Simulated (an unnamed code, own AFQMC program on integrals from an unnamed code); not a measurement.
# ScH2O+ (singlet): AFQMC on the coupled-cluster ladder at distance Sc1–O2 = 1.910 Å, def2-TZVP

Aim: compute ScH2O+ (singlet) with auxiliary-field quantum Monte Carlo on the same integrals as coupled cluster, and set the energies side by side.

The runs use the unnamed code, Gaussian basis, and an in-house AFQMC program on its integrals; all values are calculated; def2-TZVP, frozen cores.

Plan: CCSD(T) on RHF; CCSDT(Q) on RHF; PBE (unrestricted); r2SCAN (unrestricted); PBE0 (unrestricted); B3LYP (unrestricted); wB97M-V (unrestricted); B2PLYP (unrestricted); Phaseless AFQMC, CISD trial on RHF; Phaseless AFQMC, single-determinant trial on RHF; Free-projection AFQMC, CISD trial on RHF; UHF; CCSD(T) on UHF; CCSDT(Q) on UHF; Phaseless AFQMC, CISD trial on UHF.

3 further runs of the same task are left out: 3 that didn't finish.

**1. The geometry**

The geometry derives from a PBE0/def2-TZVP stationary point (not a proven minimum). One bond is set to the value named and the two fragments are kept rigid.

4 atoms, charge 1, spin multiplicity 1.

Atoms are counted from 1 here; the program's logs count them from 0.

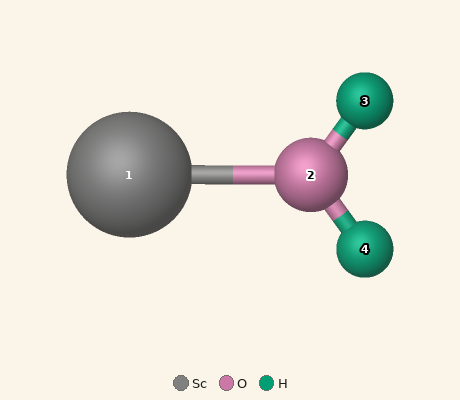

The geometry (scandium grey, oxygen pink, hydrogen teal); atoms are numbered from 1 in the order of the file.

**2. CCSD(T) on RHF**

in.yaml

```yaml
crystal:
  periodic: [false, false, false]
  atoms:
    - {symbol: Sc, position_ang: [0.000000, 0.000000, 0.564608]}
    - {symbol: O, position_ang: [0.000000, 0.000000, -1.345392]}
    - {symbol: H, position_ang: [0.000000, 0.783613, -1.913300]}
    - {symbol: H, position_ang: [0.000000, -0.783613, -1.913300]}
basis:
  gaussian: {orbitals: def2-TZVP}
total_charge: 1
magnetization: {spin_polarized: false}
correlation: {method: ccsd_t, electrons: outside_noble_gas, hamiltonian_folder: ham}
```

Run with:

```
$ dft run in.yaml --threads 1 --pin off --events-out ev --progress --plain --max-ram 15360MiB --backend cuda --devices 0, --max-vram 18GiB
```

The log of the run, shortened:

```text
Functional definition: HF
  name "HF"
  cite "Fock, Z. Phys. 61, 126 (1930) doi:10.1007/BF01340294"
  parent pbe
[...]
743 factors; integrals over basis functions are off by at most 1.5e-3 eV
[...]
mean field -22737.20273199 eV, -835.5767885711 hartree, gradient 2.1e-6 eV, S^2 0.000000; 8 other end points of the search recorded, 0 dependent functions left out; unrestricted orbitals would lower it
determinant -22737.20273199 eV, -835.5767885711 hartree, with singles and doubles -22745.46725182 eV, -835.8805040729 hartree
determinant -22735.55442829 eV, -835.5162145275 hartree, with singles and doubles -22743.47215536 eV, -835.8071856303 hartree
determinant -22735.54110580 eV, -835.5157249348 hartree, with singles and doubles -22743.52235698 eV, -835.8090305059 hartree
determinant -22735.09322425 eV, -835.4992655914 hartree, with singles and doubles -22743.24085535 eV, -835.7986855119 hartree
determinant -22734.39331902 eV, -835.4735445485 hartree, with singles and doubles -22742.61443241 eV, -835.7756648935 hartree
10 core orbitals not correlated: weight in the atoms' cores, before any rotation towards them, 0.948 or more for the frozen orbitals, at most 0.048 for the correlated occupied ones
reference -22737.20273199 eV, -835.5767885711 hartree; 5, 5 occupied and 73, 73 virtual orbitals, 743 factors
second order -7.71935342 eV of doubles, -0.00000000 eV of singles
cycle   1  -8.15804128 eV  change   -4.9e-1 eV  update   3.2e-2
[...]
cycle  21  -8.20417977 eV  change    3.2e-6 eV  update   4.0e-6
perturbative correction -0.24525923 eV, -0.0090131105 hartree
Total energy: -22745.65217100 eV, -835.8872997274 hartree
```

Run time: 2.4 s. Hardware: 1 × NVIDIA H100 80GB HBM3 with 1 thread of AMD EPYC 7R13 (Zen 3), shared host; peak host memory 0.8 GiB.

From the report: correlation -8.4494 eV; T1 0.022; largest double amplitude 0.13.

This run also writes the integrals to the folder ham.

**3. CCSDT(Q) on RHF**

Edit in.yaml of step 2 so:

```diff
@@ -11,2 +11,2 @@
 magnetization: {spin_polarized: false}
-correlation: {method: ccsd_t, electrons: outside_noble_gas, hamiltonian_folder: ham}
+correlation: {method: ccsdt_q, electrons: outside_noble_gas}
```

Same command.

The log of the run, shortened:

```text
Functional definition: HF
  name "HF"
  cite "Fock, Z. Phys. 61, 126 (1930) doi:10.1007/BF01340294"
  parent pbe
[...]
1378 factors; integrals over basis functions are off by at most 2.1e-7 eV
[...]
mean field -22737.20274390 eV, -835.5767890086 hartree, gradient 1.9e-6 eV, S^2 0.000000; 8 other end points of the search recorded, 0 dependent functions left out; unrestricted orbitals would lower it
determinant -22737.20274390 eV, -835.5767890086 hartree, with singles and doubles -22745.46728058 eV, -835.8805051300 hartree
determinant -22735.55444765 eV, -835.5162152387 hartree, with singles and doubles -22743.47224278 eV, -835.8071888431 hartree
determinant -22735.54112489 eV, -835.5157256366 hartree, with singles and doubles -22743.52239025 eV, -835.8090317284 hartree
determinant -22735.09323876 eV, -835.4992661248 hartree, with singles and doubles -22743.24088949 eV, -835.7986867665 hartree
determinant -22734.39333516 eV, -835.4735451418 hartree, with singles and doubles -22742.61446710 eV, -835.7756661682 hartree
10 core orbitals not correlated: weight in the atoms' cores, before any rotation towards them, 0.948 or more for the frozen orbitals, at most 0.048 for the correlated occupied ones
reference -22737.20274390 eV, -835.5767890086 hartree; 5, 5 occupied and 73, 73 virtual orbitals, 1378 factors
second order -7.71937482 eV of doubles, -0.00000000 eV of singles
cycle   1  -7.88837988 eV  change   -1.7e-1 eV  update   8.2e-2
[...]
cycle  40  -8.45691147 eV  change   -2.0e-7 eV  update   3.6e-7
perturbative correction -0.01304493 eV, -0.0004793922 hartree
Total energy: -22745.67270030 eV, -835.8880541652 hartree
```

It took 3.5 s on 1 × NVIDIA H100 80GB HBM3 with 1 thread of AMD EPYC 7R13 (Zen 3), shared host; peak host memory 0.81 GiB.

From the report: correlation -8.4700 eV; T1 0.022; largest double amplitude 0.14.

**4. PBE (unrestricted)**

Edit in.yaml of step 3 so:

```diff
@@ -10,3 +10,4 @@
 total_charge: 1
-magnetization: {spin_polarized: false}
-correlation: {method: ccsdt_q, electrons: outside_noble_gas}
+magnetization: {spin_polarized: true, initial_magnetization: 0}
+hamiltonian: {xc: {name: PBE}}
+output: {orbitals: {seedname: orbitals}}
```

Run with:

```
$ dft run in.yaml --threads 1 --pin off --events-out ev --progress --plain --max-ram 5120MiB --backend cpu
```

The log of the run, shortened:

```text
Functional definition: PBE
  name "PBE"
  cite "Perdew, Burke & Ernzerhof, Phys. Rev. Lett. 77, 3865 (1996) doi:10.1103/PhysRevLett.77.3865"
  parent pbe
[...]
687 factors; their error is unknown
[...]
mean field -22764.32105969 eV, -836.5733687327 hartree, gradient 6.8e-6 eV, S^2 0.875736; 23 other end points of the search recorded, 0 dependent functions left out
reference -22764.32110649 eV, -836.5733704523 hartree; 15, 15 occupied and 73, 73 virtual orbitals, 687 factors
Total energy: -22764.32110649 eV, -836.5733704523 hartree
```

Run time: 47 s. Hardware: 1 thread of AMD EPYC 7R13 (Zen 3), shared host; peak memory 0.73 GiB.

From the report: ⟨S²⟩ of the determinant 0.876 (pure singlet: 0.00). The determinant is far from a pure spin state, so its energy mixes those of several spin states (harmless only where they are near-degenerate, as at dissociation).

**5. r2SCAN (unrestricted)**

Edit in.yaml of step 4 so:

```diff
@@ -11,3 +11,2 @@
 magnetization: {spin_polarized: true, initial_magnetization: 0}
-hamiltonian: {xc: {name: PBE}}
-output: {orbitals: {seedname: orbitals}}
+hamiltonian: {xc: {name: r2SCAN}}
```

The command is unchanged.

The log of the run, shortened:

```text
Functional definition: r2SCAN
  name "r2SCAN"
  cite "Furness, Kaplan, Ning, Perdew & Sun, J. Phys. Chem. Lett. 11, 8208 (2020) doi:10.1021/acs.jpclett.0c02405"
  cite "Furness, Kaplan, Ning, Perdew & Sun, J. Phys. Chem. Lett. 11, 9248 (2020) doi:10.1021/acs.jpclett.0c03077"
  parent r2scan
[...]
687 factors; their error is unknown
[...]
mean field -22770.70622575 eV, -836.8080192572 hartree, gradient 3.2e-6 eV, S^2 0.921892; 12 other end points of the search recorded, 0 dependent functions left out
reference -22770.70625282 eV, -836.8080202523 hartree; 15, 15 occupied and 73, 73 virtual orbitals, 687 factors
Total energy: -22770.70625282 eV, -836.8080202523 hartree
```

It took 86 s on 1 thread of AMD EPYC 7R13 (Zen 3), shared host; peak memory 1.5 GiB.

From the report: ⟨S²⟩ of the determinant 0.922 (pure singlet: 0.00). The determinant is far from a pure spin state, so its energy mixes those of several spin states (harmless only where they are near-degenerate, as at dissociation).

**6. PBE0 (unrestricted)**

Edit in.yaml of step 5 so:

```diff
@@ -11,2 +11,3 @@
 magnetization: {spin_polarized: true, initial_magnetization: 0}
-hamiltonian: {xc: {name: r2SCAN}}
+hamiltonian: {xc: {name: PBE0}}
+output: {orbitals: {seedname: orbitals}}
```

Same command.

The log of the run, shortened:

```text
Functional definition: PBE0
  name "PBE0"
  cite "Adamo & Barone, J. Chem. Phys. 110, 6158 (1999) doi:10.1063/1.478522"
  cite "Perdew, Burke & Ernzerhof, Phys. Rev. Lett. 77, 3865 (1996) doi:10.1103/PhysRevLett.77.3865"
  parent pbe
[...]
792 factors; their error is unknown
[...]
mean field -22765.31081679 eV, -836.6097416353 hartree, gradient 8.5e-6 eV, S^2 0.880719; 16 other end points of the search recorded, 0 dependent functions left out
reference -22765.31085205 eV, -836.6097429308 hartree; 15, 15 occupied and 73, 73 virtual orbitals, 792 factors
Total energy: -22765.31085205 eV, -836.6097429308 hartree
```

Wall time 97 s (1 thread of AMD EPYC 7R13 (Zen 3), shared host); peak memory 1.5 GiB.

From the report: ⟨S²⟩ of the determinant 0.881 (pure singlet: 0.00). The determinant is far from a pure spin state, so its energy mixes those of several spin states (harmless only where they are near-degenerate, as at dissociation).

**7. B3LYP (unrestricted)**

Edit in.yaml of step 6 so:

```diff
@@ -11,3 +11,2 @@
 magnetization: {spin_polarized: true, initial_magnetization: 0}
-hamiltonian: {xc: {name: PBE0}}
-output: {orbitals: {seedname: orbitals}}
+hamiltonian: {xc: {name: B3LYP}}
```

Launched as before.

The log of the run, shortened:

```text
Functional definition: B3LYP
  name "B3LYP"
  cite "Stephens, Devlin, Chabalowski & Frisch, J. Phys. Chem. 98, 11623 (1994) doi:10.1021/j100096a001"
  cite "Becke, Phys. Rev. A 38, 3098 (1988) doi:10.1103/PhysRevA.38.3098"
  cite "Lee, Yang & Parr, Phys. Rev. B 37, 785 (1988) doi:10.1103/PhysRevB.37.785"
  cite "Vosko, Wilk & Nusair, Can. J. Phys. 58, 1200 (1980) doi:10.1139/p80-159"
[...]
792 factors; their error is unknown
[...]
mean field -22773.22138615 eV, -836.9004496971 hartree, gradient 6.0e-6 eV, S^2 0.858508; 18 other end points of the search recorded, 0 dependent functions left out
reference -22773.22159839 eV, -836.9004574966 hartree; 15, 15 occupied and 73, 73 virtual orbitals, 792 factors
Total energy: -22773.22159839 eV, -836.9004574966 hartree
```

It took 99 s on 1 thread of AMD EPYC 7R13 (Zen 3), shared host; peak memory 1.5 GiB.

From the report: ⟨S²⟩ of the determinant 0.859 (pure singlet: 0.00). The determinant is far from a pure spin state, so its energy mixes those of several spin states (harmless only where they are near-degenerate, as at dissociation).

**8. wB97M-V (unrestricted)**

Edit in.yaml of step 7 so:

```diff
@@ -11,2 +11,3 @@
 magnetization: {spin_polarized: true, initial_magnetization: 0}
-hamiltonian: {xc: {name: B3LYP}}
+hamiltonian: {xc: {name: wB97M-V}}
+output: {orbitals: {seedname: orbitals}}
```

Same command.

The log of the run, shortened:

```text
Functional definition: wB97M-V
  name "wB97M-V"
  cite "Mardirossian & Head-Gordon, J. Chem. Phys. 144, 214110 (2016) doi:10.1063/1.4952647"
  cite "Becke, J. Chem. Phys. 107, 8554 (1997) doi:10.1063/1.475007"
  cite "Vydrov & Van Voorhis, J. Chem. Phys. 133, 244103 (2010) doi:10.1063/1.3521275"
  # Of w^i u^j: cxij and so on, Table III.
[...]
  gx(w, u) = 1 - cx + cx01*u + cx10*w
  gss(w, u) = css00 + css04*u^4 + css10*w + css20*w^2 + css43*w^4*u^3
  gos(w, u) = cos00 + cos10*w + (cos20 + cos21*u)*w^2 + (cos60 + cos61*u)*w^6
[...]
      + integral(e_c_pw_mod_opposite_spin*gos(b97_w_opposite, b97_u_opposite)) + vv10(b, c)
756 factors; their error is unknown
167 factors; integrals over basis functions are off by at most 8.0e-5 eV
[...]
mean field -22770.76501276 eV, -836.8101796399 hartree, gradient 6.8e-6 eV, S^2 0.703993; 9 other end points of the search recorded, 0 dependent functions left out
reference -22770.76506595 eV, -836.8101815948 hartree; 15, 15 occupied and 73, 73 virtual orbitals, 756 factors
Total energy: -22770.76506595 eV, -836.8101815948 hartree
```

Wall time 3.5 min (1 thread of AMD EPYC 7R13 (Zen 3), shared host); peak memory 1.5 GiB.

From the report: ⟨S²⟩ of the determinant 0.704 (pure singlet: 0.00). The determinant is far from a pure spin state, so its energy mixes those of several spin states (harmless only where they are near-degenerate, as at dissociation).

**9. B2PLYP (unrestricted)**

Edit in.yaml of step 8 so:

```diff
@@ -11,3 +11,3 @@
 magnetization: {spin_polarized: true, initial_magnetization: 0}
-hamiltonian: {xc: {name: wB97M-V}}
-output: {orbitals: {seedname: orbitals}}
+hamiltonian: {xc: {name: B2PLYP}}
+correlation: {electrons: outside_noble_gas}
```

Launched as before.

The log of the run, shortened:

```text
Functional definition: B2PLYP
  name "B2PLYP"
  cite "Grimme, J. Chem. Phys. 124, 034108 (2006) doi:10.1063/1.2148954"
  cite "Becke, Phys. Rev. A 38, 3098 (1988) doi:10.1103/PhysRevA.38.3098"
  cite "Lee, Yang & Parr, Phys. Rev. B 37, 785 (1988) doi:10.1103/PhysRevB.37.785"
[...]
743 factors; integrals over basis functions are off by at most 1.5e-3 eV
[...]
mean field -22762.58983076 eV, -836.5097472429 hartree, gradient 1.2e-6 eV, S^2 0.974455; 10 other end points of the search recorded, 0 dependent functions left out
10 core orbitals not correlated: weight in the atoms' cores, before any rotation towards them, 0.928 or more for the frozen orbitals, at most 0.067 for the correlated occupied ones
reference -22762.58996647 eV, -836.5097522302 hartree; 5, 5 occupied and 73, 73 virtual orbitals, 743 factors
second order -8.64351523 eV of doubles, -0.00000000 eV of singles
Total energy: -22764.92371558 eV, -836.5955159281 hartree
```

Wall time 46 s (1 thread of AMD EPYC 7R13 (Zen 3), shared host); peak memory 1.5 GiB.

From the report: ⟨S²⟩ of the determinant 0.974 (pure singlet: 0.00). The determinant is far from a pure spin state, so its energy mixes those of several spin states (harmless only where they are near-degenerate, as at dissociation).

**10. Phaseless AFQMC, CISD trial on RHF**

It reads the integrals that the CCSD(T) run on this determinant wrote.

Run with:

```
$ afqmc ham --method phaseless --trial cisd --walkers 4000 --populations 20 --least-time 60 --time-step 0.005 --steps-per-block 50 --equilibration-blocks 40 --max-blocks 4000 --target-error 0.00019 --factor-cut 1e-05 --seed 625 --release-times 0.24,0.6,1.2,2,3,4.2 --release-step 0.04 --release-every 3 --taylor-order 6
```

The log of the run:

```text
orbitals 78  electrons 5 5  factors 620 of 743
reference energy -835.57678857 Eh
CCSD correlation -0.30149783 Eh in 21 cycles, weight of the determinant in the CISD state 0.8547
energy of the start -835.878291 Eh
 block  time / (1/Eh)  mean weight  energy / Eh
     1     0.250  1.0002  -835.877390
     2     0.500  0.9998  -835.881109
     3     0.750  0.9998  -835.882132
     4     1.000  0.9999  -835.883413
     5     1.250  1.0000  -835.884657
     6     1.500  0.9997  -835.885074
     7     1.750  1.0000  -835.886396
     8     2.000  0.9999  -835.885628
     9     2.250  0.9999  -835.886976
    10     2.500  1.0002  -835.886852
    11     2.750  0.9996  -835.885752
    16     4.000  1.0001  -835.887730
    21     5.250  0.9997  -835.885405
    26     6.500  1.0002  -835.887413
    31     7.750  1.0003  -835.886707
    36     9.000  0.9997  -835.888274
    41    10.250  0.9999  -835.888171
    46    11.500  1.0003  -835.887108
    51    12.750  0.9998  -835.887390
    56    14.000  1.0004  -835.887313
    61    15.250  0.9998  -835.888902
    66    16.500  0.9998  -835.889407
    71    17.750  1.0002  -835.888634
    76    19.000  1.0004  -835.888535
    81    20.250  0.9997  -835.887662
    86    21.500  1.0002  -835.888153
    91    22.750  1.0000  -835.888441
    96    24.000  1.0002  -835.888960
   101    25.250  1.0003  -835.888938
   106    26.500  1.0002  -835.889313
   111    27.750  0.9996  -835.888502
   116    29.000  0.9996  -835.889210
   121    30.250  1.0006  -835.887684
   126    31.500  0.9998  -835.887922
   131    32.750  0.9992  -835.888637
   136    34.000  0.9992  -835.889445
   141    35.250  1.0000  -835.887563
   146    36.500  0.9998  -835.887974
   151    37.750  1.0005  -835.888401
   156    39.000  1.0001  -835.888398
   161    40.250  1.0000  -835.889184
   166    41.500  1.0003  -835.889184
   171    42.750  0.9993  -835.887850
   176    44.000  0.9999  -835.888674
   181    45.250  0.9999  -835.886728
   186    46.500  0.9995  -835.889243
   191    47.750  1.0005  -835.889364
   196    49.000  0.9999  -835.887266
   201    50.250  0.9998  -835.887830
   206    51.500  1.0005  -835.887331
   211    52.750  1.0004  -835.890243
   216    54.000  0.9998  -835.888449
error from the spread of 20 populations
released: time / (1/Eh)  energy / Eh  error  mean overlap
  0.24  -835.888013  0.000146  0.9969
  0.60  -835.888026  0.000150  0.9927
  1.20  -835.888079  0.000164  0.9857
  2.00  -835.887917  0.000290  0.9758
  3.00  -835.888151  0.000524  0.9586
  4.20  -835.887776  0.000811  0.9368
energy -835.888077 +/- 0.000130 Eh
```

Hardware: 1 × NVIDIA H100 80GB HBM3 with 2 threads of AMD EPYC 7R13 (Zen 3), shared host.

Energy -22745.6733 ± 0.0035 eV. Caveats: constraint bias not in the error.

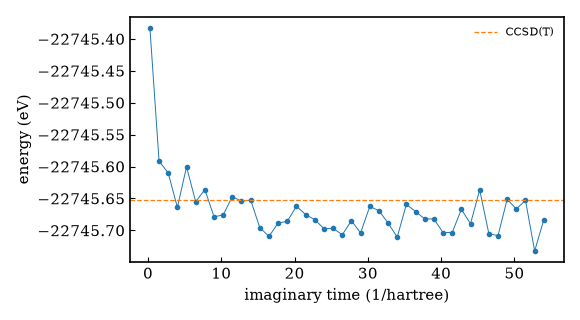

Block energies along the walk.

**11. Phaseless AFQMC, single-determinant trial on RHF**

It reads the integrals that the CCSD(T) run on this determinant wrote.

Run with:

```
$ afqmc ham --method phaseless --trial hf --walkers 4000 --populations 20 --least-time 40 --time-step 0.005 --steps-per-block 20 --equilibration-blocks 160 --max-blocks 4000 --target-error 0.0009500000000000001 --factor-cut 1e-05 --seed 5795 --taylor-order 6
```

The log of the run:

```text
orbitals 78  electrons 5 5  factors 620 of 743
reference energy -835.57678857 Eh
CCSD correlation -0.30149783 Eh in 21 cycles, weight of the determinant in the CISD state 0.8547
energy of the start -835.576789 Eh
 block  time / (1/Eh)  mean weight  energy / Eh
     1     0.100  1.0016  -835.687240
     2     0.200  1.0026  -835.747345
     3     0.300  1.0030  -835.781097
     4     0.400  1.0018  -835.801403
     5     0.500  1.0015  -835.820600
     6     0.600  1.0013  -835.829844
     7     0.700  1.0007  -835.836856
     8     0.800  1.0005  -835.846308
     9     0.900  1.0002  -835.855672
    10     1.000  1.0002  -835.860475
    19     1.900  0.9999  -835.872130
    28     2.800  0.9998  -835.883933
    37     3.700  1.0005  -835.892017
    46     4.600  0.9996  -835.886670
    55     5.500  1.0002  -835.882276
    64     6.400  0.9994  -835.888346
    73     7.300  1.0002  -835.883129
    82     8.200  0.9998  -835.894323
    91     9.100  1.0001  -835.885262
   100    10.000  0.9999  -835.894459
   109    10.900  0.9997  -835.900311
   118    11.800  1.0003  -835.889961
   127    12.700  0.9999  -835.893957
   136    13.600  1.0004  -835.891949
   145    14.500  0.9999  -835.890162
   154    15.400  0.9998  -835.891400
   163    16.300  1.0000  -835.892561
   172    17.200  1.0003  -835.891343
   181    18.100  1.0003  -835.881587
   190    19.000  0.9997  -835.884542
   199    19.900  0.9999  -835.890831
   208    20.800  0.9997  -835.903859
   217    21.700  1.0004  -835.880400
   226    22.600  0.9997  -835.895460
   235    23.500  0.9996  -835.890461
   244    24.400  1.0002  -835.896069
   253    25.300  1.0001  -835.894282
   262    26.200  1.0002  -835.887940
   271    27.100  1.0002  -835.892120
   280    28.000  0.9999  -835.894153
   289    28.900  1.0001  -835.897185
   298    29.800  1.0005  -835.900051
   307    30.700  0.9999  -835.891004
   316    31.600  0.9999  -835.897693
   325    32.500  1.0000  -835.882610
   334    33.400  1.0004  -835.896160
   343    34.300  0.9997  -835.899496
   352    35.200  1.0000  -835.898458
   361    36.100  1.0000  -835.904410
   370    37.000  1.0002  -835.893349
error from the spread of 20 populations
energy -835.893429 +/- 0.001049 Eh
```

Energy -22745.8190 ± 0.0285 eV. Caveats: constraint bias not in the error.

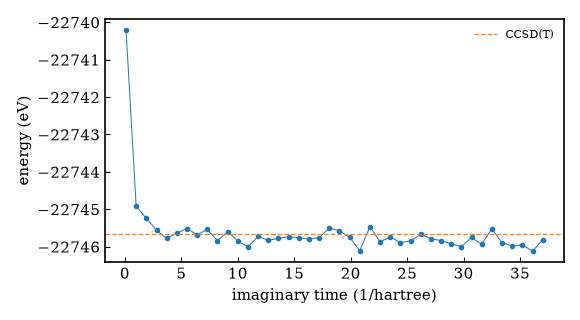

Block energies along the walk.

**12. Free-projection AFQMC, CISD trial on RHF**

It reads the integrals that the CCSD(T) run on this determinant wrote.

Run with:

```
$ afqmc ham --method free --trial cisd --walkers 4000 --time-step 0.03 --max-blocks 4000 --target-error 0.00038 --factor-cut 1e-05 --seed 7220 --times 0,0.21,0.42,0.81,1.2,1.8,2.4,3 --taylor-order 8
```

The log of the run:

```text
orbitals 78  electrons 5 5  factors 620 of 743
reference energy -835.57678857 Eh
CCSD correlation -0.30149783 Eh in 21 cycles, weight of the determinant in the CISD state 0.8547
repeat  energy at the last time / Eh  error
    10  -835.887975  0.000336
    20  -835.887908  0.000260
    30  -835.887671  0.000233
time / (1/Eh)  energy / Eh  error  mean overlap
  0.00  -835.878467  0.000104  1.1699
  0.21  -835.884438  0.000124  1.1696
  0.42  -835.886115  0.000094  1.1656
  0.81  -835.887168  0.000112  1.1637
  1.20  -835.887525  0.000130  1.1663
  1.80  -835.887739  0.000172  1.1624
  2.40  -835.887822  0.000191  1.1642
  3.00  -835.887690  0.000227  1.1717
energy -835.887690 +/- 0.000227 Eh
```

Energy -22745.6628 ± 0.0062 eV. Caveats: remainder of the start not in the error.

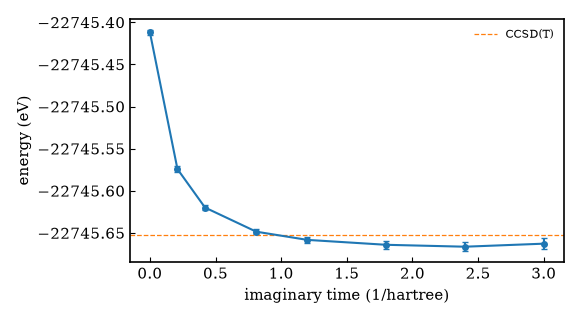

Energy against projection time, with error bars.

(Part 1 of 2 ends here.)
